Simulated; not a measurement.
**Quasiparticle gap of Zr3N4 (I-43d)**

Aim: the quasiparticle gap of Zr3N4 (I-43d), starting from PBE.

Method: PBE, then G0W0 on it, plane waves, PAW.

### 1. The starting structure

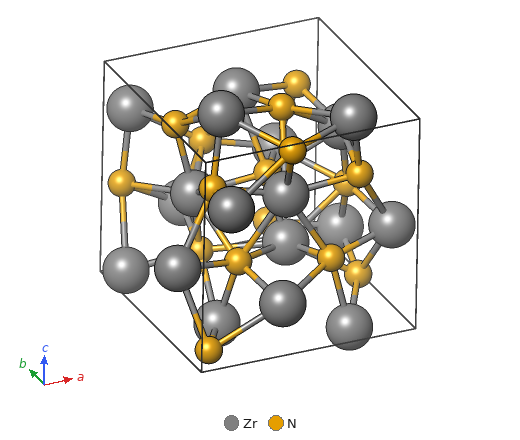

Start, viewed slightly off an axis; zirconium grey, nitrogen orange. This picture shows the conventional cell, with its axes. Some periodic images of atoms are drawn too.

Structure file:

```xyz
14
Lattice="-3.3700 3.3700 3.3700 3.3700 -3.3700 3.3700 3.3700 3.3700 -3.3700" Properties=species:S:1:pos:R:3 pbc="T T T"
Zr    2.5275    0.0000    1.6850
Zr    1.6850    2.5275    0.0000
Zr    0.8425    0.0000    5.0550
Zr    5.0550    0.8425    0.0000
Zr    0.0000    1.6850    2.5275
Zr    0.0000    5.0550    0.8425
N     0.4246    0.4246    0.4246
N    -1.2604    1.2604    4.6304
N    -0.4246    2.9454    0.4246
N     4.6304   -1.2604    1.2604
N     0.4246   -0.4246    2.9454
N     2.1096    2.1096    2.1096
N     2.9454    0.4246   -0.4246
N     1.2604    4.6304   -1.2604
```

The cell and positions come from the Crystallography Open Database and are kept as given unless a step says otherwise.

### 2. The PBE band structure

Levels along a band path and on the mesh show where this functional puts the band edges.

This step: DFT, PBE, plane waves, PAW; PAW set soft_1.

input.yaml reads:

```yaml
crystal:
  lattice:
    - [-3.37, 3.37, 3.37]
    - [3.37, -3.37, 3.37]
    - [3.37, 3.37, -3.37]
  atoms:
    - { symbol: Zr, position: [0.25, 0.625, 0.375] }
    - { symbol: Zr, position: [0.375, 0.25, 0.625] }
    - { symbol: Zr, position: [0.75, 0.875, 0.125] }
    - { symbol: Zr, position: [0.125, 0.75, 0.875] }
    - { symbol: Zr, position: [0.625, 0.375, 0.25] }
    - { symbol: Zr, position: [0.875, 0.125, 0.75] }
    - { symbol: "N", position: [0.126, 0.126, 0.126] }
    - { symbol: "N", position: [0.874, 0.5, 0.0] }
    - { symbol: "N", position: [0.5, 0.0, 0.374] }
    - { symbol: "N", position: [0.0, 0.874, 0.5] }
    - { symbol: "N", position: [0.374, 0.5, 0.0] }
    - { symbol: "N", position: [0.626, 0.626, 0.626] }
    - { symbol: "N", position: [0.0, 0.374, 0.5] }
    - { symbol: "N", position: [0.5, 0.0, 0.874] }
kpoints:
  mp_grid: { grid: [6, 6, 6] }
  band_path:
    path:
      - [[0.0, 0.0, 0.0], [0.5, -0.5, 0.5], [0.0, 0.0, 0.5], [0.0, 0.0, 0.0], [0.25, 0.25, 0.25], [0.5, -0.5, 0.5]]
      - [[0.25, 0.25, 0.25], [0.0, 0.0, 0.5]]
    npoints: 10
hamiltonian:
  xc: pbe
  pseudopotentials: { kind: paw, paw: { folder: soft_1 } }
scf:
  occupations: { method: fermi_dirac, width: 0.02 }
  n_extra_bands: 8
output:
  eigenvalues: true
  write_density: true
  write_potential: true
  elf: true
  volumetric_format: npy
```

Command:

```sh
$ dft run input.yaml --threads 2 --pin off --max-ram 73728MiB --backend cuda --events-out ev --progress --plain --runs-dir out --devices 1 --max-vram 13GiB
```

Numbers of over 12 decimals in the logs are rounded to 6 here.

Log:

```text
scf.n_extra_bands = 8 over 56 filled bands (N_el = 112.0): the run solves 64 bands
GPUs: using 1 of 1 available (devices: 1).
Engine: dft, x86_64-unknown-linux-gnu
Pseudopotentials: kind: paw
Pseudopotential: Zr, paw, valence charge 12, recommended cutoff 420 eV (normal), soft_1/Zr.paw
Pseudopotential: N, paw, valence charge 5, recommended cutoff 420 eV (normal), soft_1/N.paw
Functional definition: PBE
  parameter kappa = 0.804
  parameter beta = 0.066725
  exchange = pbe_x(kappa = kappa, mu = beta*pi^2/3)
  correlation = pbe_c(beta = beta)
device memory: the entry about to start is reckoned to put 3.1 GiB on a device that reports 76.2 GiB free (of which the cap on the GPU budget leaves the run 13.0 GiB)
GPU FFT provider: cuFFT
GPU libraries: cuBLAS 13.8.2, cuFFT 12.4.0, cuSOLVER 12.3.4
Crystal: 14 atoms, lattice volume = 153.091 Å³
Basis set: ecut = 420 eV, 3043 PW (Γ)
Bands: 64, of which v1, the nominal top of the filled ones, is band 56 counted from 1 (55 counted from 0)
Symmetry: 24 space group operations
Space group: I-43d (ITA 220), of the structure as read, at distance tolerance 5.3e-5 Å
k-points: 16 of 216 (time reversal used)
Non-local potential: Zr, projectors of the file, l = 0: 3, l = 1: 2, l = 2: 2, l = 3: 1
Non-local potential: N, projectors of the file, l = 0: 2, l = 1: 2, l = 2: 1
PAW form: soft (Blöchl's): semilocal exchange-correlation on the pseudo side does not see the compensation charge
PAW one-centre angular grid: Zr, 590 points (default); XC on 64 Gauss nodes
PAW one-centre angular grid: N, 110 points (default); XC on 64 Gauss nodes
Initial density: superposition of atomic densities (chi_scale 0.1, normalization cell, long waves kept (reshape's long-wave potential 0.00 eV rms))
Initial wavefunctions: pseudopotential atomic-orbital guess
GPU buffer pool allocated for 64000 grid points (all kernels)
GPU transforms: local potential and band sums: pruned to the plane-wave sphere, on 40×40×40
Functional: x = pbe(κ = 0.804, μ = 0.219515), c = pbe(β = 0.066725)
SCF iter   1: F=—  HF=-28197.924380 eV  |F-HF|=—  |Δ(HF+E_count)|=         —  Δρ=7.53e-2  dr2=1.05e1  ethr=3.10e-3  ⟨swp⟩=5.1  Hψ=3701  notcnv=0
preconditioner: auto → Resta (q_TF=auto, 2.590 Å⁻¹)  ε∞=4.4  [insulator: Δε(μ)=1.594 eV  Ē_g=16.208 eV  σ=0.020 eV  W_gap=1.00  n_scr=42 (ndim 8)  ℏωp=30.0 eV  f_vac=0.000  D(μ)=0.00/eV (n_scr^D=0)  ε∞_Penn≈4.4]
SCF iter   2: F=—  HF=-28195.961660 eV  |F-HF|=—  |Δ(HF+E_count)|=    1.96e0  Δρ=3.74e-2  dr2=1.02e0  ethr=3.10e-3  ⟨swp⟩=3.0  Hψ=1862  notcnv=0  defer=49
SCF iter   3: F=—  HF=-28195.887408 eV  |F-HF|=—  |Δ(HF+E_count)|=   7.43e-2  Δρ=1.84e-2  dr2=2.82e-1  ethr=9.12e-4  ⟨swp⟩=2.1  Hψ=1443  notcnv=0  defer=49
SCF iter   4: F=—  HF=-28195.905498 eV  |F-HF|=—  |Δ(HF+E_count)|=   1.81e-2  Δρ=6.70e-3  dr2=3.98e-2  ethr=2.52e-4  ⟨swp⟩=2.0  Hψ=1054  notcnv=0  defer=49
SCF iter   5: F=—  HF=-28195.910331 eV  |F-HF|=—  |Δ(HF+E_count)|=   4.83e-3  Δρ=1.18e-3  dr2=1.25e-3  ethr=3.55e-5  ⟨swp⟩=2.9  Hψ=1554  notcnv=0  defer=49
SCF iter   6: F=—  HF=-28195.910425 eV  |F-HF|=—  |Δ(HF+E_count)|=   9.40e-5  Δρ=1.77e-4  dr2=2.88e-5  ethr=1.12e-6  ⟨swp⟩=2.2  Hψ=1572  notcnv=0  defer=49
SCF iter   7: F=—  HF=-28195.910391 eV  |F-HF|=—  |Δ(HF+E_count)|=   3.43e-5  Δρ=1.97e-5  dr2=3.50e-7  ethr=2.57e-8  ⟨swp⟩=2.7  Hψ=1881  notcnv=0  defer=49
SCF iter   8: F=-28195.910391 eV  HF=-28195.910391 eV  |F-HF|=3.64e-12  |Δ(HF+E_count)|=   7.86e-9  Δρ=2.75e-6  dr2=5.67e-9  ethr=8.93e-11  ⟨swp⟩=10.2  Hψ=2996  notcnv=0
SCF 1 converged in 8 iterations: F = -28195.910391 eV  dr2 = 5.67e-9
  greatest PAW one-centre occupation: 0.997 electrons in one spin orbital (limit 2), on the Zr atom at site 3 (counted from 0), in its partial waves of l = 0
device memory: the entry about to start is reckoned to put 2.5 GiB on a device that reports 70.5 GiB free (of which the cap on the GPU budget leaves the run 13.0 GiB)
NSCF: frozen V_eff on 62 k-points
SCF converged after 8 iterations
Free energy (F): -28195.910391 eV
Harris-Foulkes:  -28195.910391 eV  (|F-HF|=3.64e-12)
Internal energy: -28195.910391 eV  (E = F + TS)
E sigma→0 (E₀):  -28195.910391 eV
Fermi energy:    16.547046 eV
--- Per-component energies (eV) ---
  E_band       = -90.199308
  E_kinetic    = 2944.485451
  E_local      = -3615.781609  (includes V_loc(G=0)·N_el)
  E_nonlocal   = 716.040573
  E_hartree    = 1153.943638
  E_xc         = -1419.399246
  E_vxc        = -1720.499206  (∫ρ·V_xc dr)
  E_paw        = -18802.741216  (= ΣΔE_a)
  E_vpaw       = -722.336590  (= ΣTr[D̂ρ^β])
  E_aug_tail   = 0.006327  (compensation charges beyond the density's cutoff)
  E_ewald      = -9172.464309
  E_smearing   = -0.000000  (= −TS)
  E_closure    = -0.000000  (closes the sum)
  Σ components = -28195.910391   (vs F -28195.910391, Δ=0.00e0)
--- Band table (eV; the first three rows and the last of 16) ---
  k-point 0: bands = [... 52 lower, 14.9531, 16.1982, 16.1982, 16.1982, 16.8877, 16.8877, 17.7007, 17.7007, ... 4 higher]
  k-point 1: bands = [... 52 lower, 14.8875, 15.7262, 15.9592, 16.0670, 17.2634, 17.3267, 17.9483, 18.0165, ... 4 higher]
  k-point 2: bands = [... 52 lower, 14.9306, 14.9899, 15.3429, 15.6889, 17.9703, 18.0730, 18.3552, 18.5715, ... 4 higher]
  k-point 15: bands = [... 52 lower, 15.6430, 15.6430, 15.6430, 15.6430, 19.6000, 19.6000, 19.6000, 19.6000, ... 4 higher]
```

It took 9.9 s on 1 × NVIDIA H100 80GB HBM3 (shared by 6 runs) with 2 threads of AMD EPYC 7R13 (Zen 3), shared host; peak memory 0.94 GiB.

This step gave:

```yaml
filled_bands: 56
gap: 0.6895 eV
valence_top_at: Γ
conduction_bottom_at: Γ
least_direct_gap: 0.6895 eV
```

Over mesh and path the gap is 0.689 eV, direct, at k = Γ.

Electronic bands along the path, in eV, zero at the top of the highest nominally filled band:

```csv
point,band 53,band 54,band 55,band 56,band 57,band 58,band 59,band 60
Γ,-1.25,0.00,0.00,0.00,0.69,0.69,1.50,1.50
H,-0.56,-0.56,-0.56,-0.56,3.40,3.40,3.40,3.40
N,-1.53,-1.53,-0.91,-0.91,2.26,2.26,2.34,2.34
Γ,-1.25,0.00,0.00,0.00,0.69,0.69,1.50,1.50
P,-1.71,-1.71,-1.35,-1.35,2.34,2.34,2.87,2.87
H,-0.56,-0.56,-0.56,-0.56,3.40,3.40,3.40,3.40
jump to P,-1.71,-1.71,-1.35,-1.35,2.34,2.34,2.87,2.87
N,-1.53,-1.53,-0.91,-0.91,2.26,2.26,2.34,2.34
```

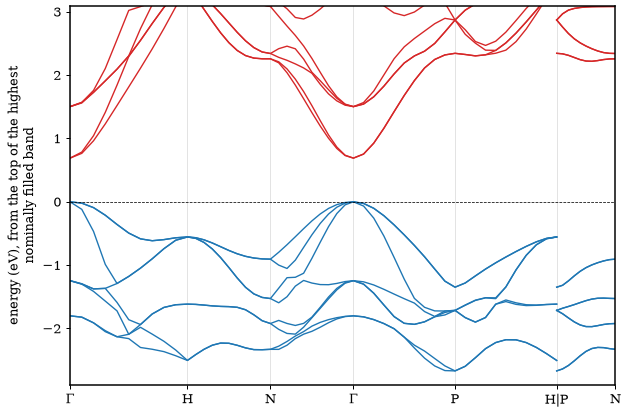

Electronic bands along the path; lines of filled and empty bands in two colours.

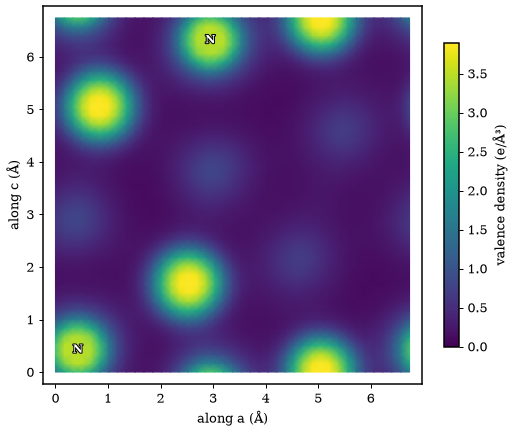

Valence density in the ac plane of the conventional cell at fractional y = 0.063, with atoms of N within 0.2 Å of it. It is the smooth field of the valence electrons, not physical close to the nuclei.

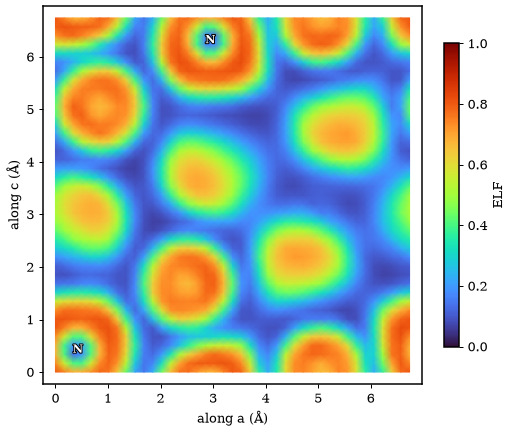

ELF in the ac plane of the conventional cell at fractional y = 0.063, with atoms of N within 0.2 Å of it. It is the smooth field of the valence electrons, not physical close to the nuclei.

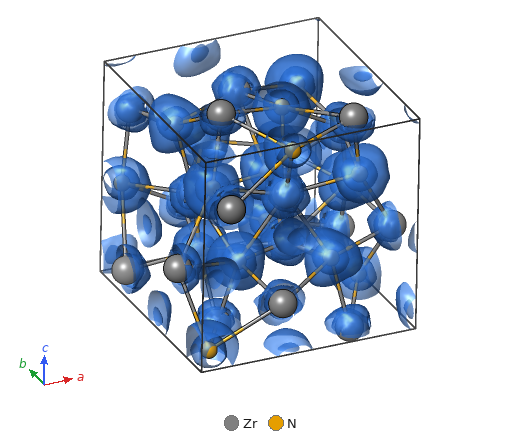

Surface of ELF = 0.75.

### 3. The quasiparticle correction

G0W0 replaces the xc potential by a self-energy built once from the orbitals of the start. Levels are corrected in the window of bands that the input names, at points of the mesh.

This step: G0W0 on PBE, plane waves, PAW; PAW set soft_1.

input.yaml, the sections that differ from step 2:

```yaml
kpoints:
  mp_grid: { grid: [4, 4, 4] }
scf:
  occupations: { method: fixed }
gw:
  n_empty_bands: 839
  ecut_chi: 180.0
  qp_bands: [v4, c4]
  qp_kpoints: band_edges
  screening: { model: contour_deformation }
# crystal, hamiltonian: as in step 2
# output: removed
```

Log:

```text
GPUs: using 1 of 1 available (devices: 1).
[...]
GPU FFT provider: cuFFT
GPU libraries: cuBLAS 13.8.2, cuFFT 12.4.0, cuSOLVER 12.3.4
Crystal: 14 atoms, lattice volume = 153.091 Å³
Basis set: ecut = 420 eV, 3043 PW (Γ)
Bands: 70, of which v1, the nominal top of the filled ones, is band 56 counted from 1 (55 counted from 0)
Symmetry: 24 space group operations
[...]
k-points: 8 of 64 (time reversal used)
[...]
GPU buffer pool allocated for 64000 grid points (all kernels)
[...]
SCF iter   1: F=—  HF=-28197.921398 eV  |F-HF|=—  |Δ(HF+E_count)|=         —  Δρ=7.53e-2  dr2=1.05e1  ethr=3.10e-3  ⟨swp⟩=3.9  Hψ=1762  notcnv=0  defer=76
[...]
SCF iter   8: F=-28195.909251 eV  HF=-28195.909251 eV  |F-HF|=5.24e-10  |Δ(HF+E_count)|=   3.42e-8  Δρ=1.66e-6  dr2=2.89e-9  ethr=8.93e-11  ⟨swp⟩=10.0  Hψ=1884  notcnv=0
SCF 1 converged in 8 iterations: F = -28195.909251 eV  dr2 = 2.89e-9
[...]
NSCF: frozen V_eff on 8 k-points
the band table was solved once the SCF had ended and its energy, with any forces and stress, was formed, with the checks that follow a solve (2042 applications of the Hamiltonian). They found nothing against the state; the energy, forces and stress were not computed again (output.eigenvalues in the input reference)
[...]
G₀W₀ screening: q 1/8
[... further progress lines ...]
SCF converged after 8 iterations
Free energy (F): -28195.909251 eV
[...]
Internal energy: -28195.909251 eV  (E = F + TS)
E sigma→0 (E₀):  -28195.909251 eV
Fermi energy:    16.198239 eV
[...]
--- Band table (eV; the first three rows and the last of 8) ---
  k-point 0: bands = [... 52 lower, 14.9531, 16.1982, 16.1982, 16.1982, 16.8877, 16.8877, 17.7006, 17.7006, ... 10 higher]
  k-point 1: bands = [... 52 lower, 14.9155, 15.3059, 15.6773, 15.8969, 17.6061, 17.7159, 18.2277, 18.2428, ... 10 higher]
  k-point 2: bands = [... 52 lower, 14.6710, 14.6710, 15.2926, 15.2926, 18.4557, 18.4557, 18.5397, 18.5397, ... 10 higher]
  k-point 7: bands = [... 52 lower, 15.6430, 15.6430, 15.6430, 15.6430, 19.6000, 19.6000, 19.6000, 19.6000, ... 10 higher]
--- G₀W₀: contour deformation, 8 samples at zero and on the imaginary axis and 2 off it, 64 q-points, 839 empty bands' worth ---
  eigenvalues of the whole cell's RPA ε∞ on this k-mesh (on a slab, of 1 + 4πα/V) = 11.8691, 11.8691, 11.8691; static W/v taken at q = 0 is 0.084253
  bands read: the sum over 895 bands ends inside a degenerate multiplet in 5 slots, whose members it reads at an even weight; the widest, k=7: bands 893 to 898 (counted from 1) at 3/6 each
  gw.qp_kpoints: band_edges: 7 of 8 stored k-points solved, in 1 pass; an edge of the gap read off the rows below is read off those points alone
    valence top: of the k-points left out ik 4 came nearest to being solved in a further pass, in band 56 (counted from 1, as in the quasiparticle table): it holds the edge there only if its correction is more favourable than any solved in that band by at least 1.348 eV; those differ by 0.054 eV
    conduction bottom: of the k-points left out ik 4 came nearest to being solved in a further pass, in band 57 (counted from 1, as in the quasiparticle table): it holds the edge there only if its correction is more favourable than any solved in that band by at least 1.655 eV; those differ by 0.118 eV
    ik  band        ε_KS         Σx   Σc(E_QP)       V_xc       Z   E_QP_lin       E_QP  E_QP is
     0    53     14.9531   -20.8980     2.7467   -17.8445  0.7483    14.6449    14.6462  root
     0    54     16.1982   -21.1376     2.3755   -18.5429  0.7548    15.9786    15.9791  root
     0    55     16.1982   -21.1376     2.3755   -18.5429  0.7548    15.9786    15.9791  root
     0    56     16.1982   -21.1376     2.3755   -18.5429  0.7548    15.9786    15.9791  root
     0    57     16.8877   -11.1324    -4.5475   -16.0254  0.7960    17.2343    17.2332  root
     0    58     16.8877   -11.1324    -4.5475   -16.0254  0.7960    17.2343    17.2332  root
     0    59     17.7006   -11.3955    -4.8011   -16.5961  0.7917    18.1017    18.1001  root
     0    60     17.7006   -11.3955    -4.8011   -16.5961  0.7917    18.1017    18.1001  root
     1    53     14.9155   -20.6058     2.6100   -17.6998  0.7497    14.6181    14.6194  root
     1    54     15.3059   -20.9138     2.6627   -17.9652  0.7497    15.0189    15.0200  root
     1    55     15.6773   -20.8781     2.4642   -18.1682  0.7534    15.4308    15.4316  root
     1    56     15.8969   -20.8048     2.3220   -18.2532  0.7551    15.6668    15.6674  root
     1    57     17.6061   -11.8325    -4.5350   -16.7385  0.7870    17.9785    17.9772  root
     1    58     17.7159   -11.6762    -4.6830   -16.7475  0.7873    18.1057    18.1042  root
     1    59     18.2277   -11.7585    -4.8632   -17.0334  0.7829    18.6414    18.6394  root
     1    60     18.2428   -11.6635    -4.9349   -17.0251  0.7851    18.6717    18.6696  root
     2    53     14.6710   -20.6189     2.6919   -17.6424  0.7469    14.3852    14.3864  root
     2    54     14.6710   -20.6189     2.6919   -17.6424  0.7469    14.3852    14.3864  root
     2    55     15.2926   -20.4456     2.3694   -17.8146  0.7537    15.0302    15.0310  root
     2    56     15.2926   -20.4456     2.3694   -17.8146  0.7537    15.0302    15.0310  root
     2    57     18.4557   -12.0125    -4.9525   -17.4079  0.7796    18.9010    18.8986  root
     2    58     18.4557   -12.0125    -4.9525   -17.4079  0.7796    18.9010    18.8986  root
     2    59     18.5397   -12.4376    -4.6125   -17.4533  0.7742    18.9448    18.9429  root
     2    60     18.5397   -12.4376    -4.6125   -17.4533  0.7742    18.9448    18.9429  root
     3    53     14.6959   -20.4616     2.6101   -17.5597  0.7482    14.4029    14.4042  root
     3    54     14.7151   -20.6419     2.6808   -17.6718  0.7469    14.4244    14.4257  root
     3    55     15.2560   -20.6435     2.5123   -17.8634  0.7518    14.9874    14.9883  root
     3    56     15.4340   -20.8156     2.5224   -18.0287  0.7522    15.1685    15.1695  root
     3    57     18.1876   -11.7107    -4.8602   -16.9825  0.7827    18.6011    18.5992  root
     3    58     18.4617   -12.0091    -4.8591   -17.2924  0.7789    18.8880    18.8858  root
     3    59     18.5537   -11.9116    -5.0372   -17.3959  0.7779    19.0032    19.0008  root
     3    60     18.6679   -12.1962    -4.8873   -17.5223  0.7742    19.1091    19.1067  root
     5    53     15.0202   -20.5336     2.5303   -17.7086  0.7520    14.7242    14.7254  root
     5    54     15.0202   -20.5336     2.5303   -17.7086  0.7520    14.7242    14.7254  root
     5    55     15.7047   -20.7543     2.3723   -18.1326  0.7549    15.4545    15.4552  root
     5    56     15.7047   -20.7543     2.3723   -18.1326  0.7549    15.4545    15.4552  root
     5    57     18.0122   -12.1288    -4.5184   -17.0161  0.7811    18.3824    18.3810  root
     5    58     18.4919   -11.9711    -4.9879   -17.4166  0.7804    18.9519    18.9495  root
     5    59     18.5014   -12.0600    -4.8777   -17.3684  0.7778    18.9343    18.9321  root
     5    60     18.5014   -12.0600    -4.8777   -17.3684  0.7778    18.9343    18.9321  root
[...]
6    57     18.7097   -12.1127    -4.8987   -17.4381  0.7752    19.1387    19.1364  root
     6    58     18.7097   -12.1127    -4.8987   -17.4381  0.7752    19.1387    19.1364  root
     6    59     19.0214   -12.5098    -4.8661   -17.8182  0.7685    19.4664    19.4638  root
     6    60     19.0214   -12.5098    -4.8661   -17.8182  0.7685    19.4664    19.4638  root
     7    53     15.6430   -20.8231     2.4464   -18.1061  0.7548    15.3715    15.3724  root
     7    54     15.6430   -20.8231     2.4464   -18.1061  0.7548    15.3715    15.3724  root
     7    55     15.6430   -20.8231     2.4464   -18.1061  0.7548    15.3715    15.3724  root
     7    56     15.6430   -20.8231     2.4464   -18.1061  0.7548    15.3715    15.3724  root
     7    57     19.6000   -12.4503    -5.1278   -18.0415  0.7607    20.0668    20.0633  root
     7    58     19.6000   -12.4503    -5.1278   -18.0415  0.7607    20.0668    20.0633  root
     7    59     19.6000   -12.4503    -5.1278   -18.0415  0.7607    20.0668    20.0633  root
     7    60     19.6000   -12.4503    -5.1278   -18.0415  0.7607    20.0668    20.0633  root
```

Elapsed: 68 s, on 1 × NVIDIA H100 80GB HBM3 (shared by 6 runs) with 2 threads; peak memory 2.8 GiB.

Numbers from this step:

```yaml
bands_summed: 895
rpa_eps_infinity_on_this_mesh_eigenvalues: 11.87, 11.87, 11.87
plane_waves_in_the_screening_matrix: 887
q_points_in_the_mesh: 64
g0w0_gap_over_the_corrected_points: 1.254 eV
k_of_the_valence_top: 0, 0, 0
k_of_the_conduction_bottom: 0, 0, 0
starting_gap_on_the_mesh: 0.6894 eV
z_at_the_valence_top: 0.7548
z_at_the_conduction_bottom: 0.7960
least_direct_g0w0_gap_over_the_corrected_points: 1.254 eV
```

Over 7 of 8 irreducible mesh points the G0W0 gap is 1.254 eV, direct, at k = Γ. The PBE gap of this run on the mesh is 0.689 eV. The two states that bound the G0W0 gap lie that far apart at the start, so the correction of the gap is 1.254 − 0.689 = +0.565 eV. The start of this run differs from the step before in mesh (6×6×6 and 4×4×4).

Labels follow the order of the start: v1 is the top filled band, c1 the lowest empty one; levels that stay degenerate share a row, the window can cut a multiplet, doubted levels are not marked in this list, bands outside the window were not corrected, and the list may be a part of the corrected levels. Levels before and after the correction, in eV, zero at the valence-band top of each column:

```csv
,conduction bottom,valence top
Kohn-Sham,0.69,0.00
G0W0,1.25,0.00
```

```csv
,level,occupation,energy (eV)
Kohn-Sham,Γ v4,2,-1.245
Kohn-Sham,Γ v3-v1,2,0.000
Kohn-Sham,Γ c1-c2,0,0.689
Kohn-Sham,Γ c3-c4,0,1.502
G0W0,Γ v4,2,-1.333
G0W0,Γ v3-v1,2,0.000
G0W0,Γ c1-c2,0,1.254
G0W0,Γ c3-c4,0,2.121
```

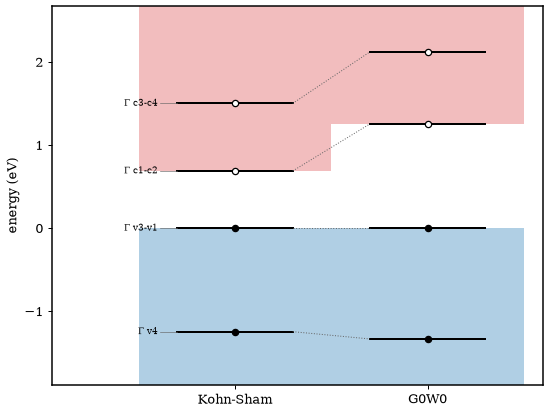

Levels before and after the correction. Shaded: valence and conduction bands. Filled marks are occupied levels, open marks empty ones.

The parts of the quasiparticle energy for the two states that bound the G0W0 gap, in eV on the run's own scale (QP = start + Σx + Σc − Vxc, with Σc at the quasiparticle energy):

```csv
edge,k,band,start,Σx,Σc,Vxc,Z,QP
valence top,Γ,54,16.198,−21.138,2.376,−18.543,0.755,15.979
conduction bottom,Γ,57,16.888,−11.132,−4.548,−16.025,0.796,17.233
```

[end of part 1 of 2]

[Paths, hosts, dates, memory and timing lines, banners, echoed tables and standing remarks are left out of the program output.]

[Logs are printed without paths, hosts, clocks, repeated set-up lines and the standing remarks that a program may print on its own settings, such as how far it seeks lower states.]

[Runs of the session that timed out or met a known fault of the program may be left out.]

[Cells called generated may have been cut or substituted from an entry of the Crystallography Open Database or the Materials Project.]

[Hosts, paths, dates, database ids (printed as entryN), source tags and the programs' standing remarks are cut or masked in the printed files.]

[Where an RPA ε∞ is given, it is that of the G0W0 mesh and is not shown converged in it. Names of k-points follow the symmetry that the program found, which can be lower than the space group named. Band edges on a path are those of the sampled points; other points can move an edge, and change direct to indirect where valleys lie close.]

[Hybrid gaps are those of their k-mesh and are not shown converged in it.]
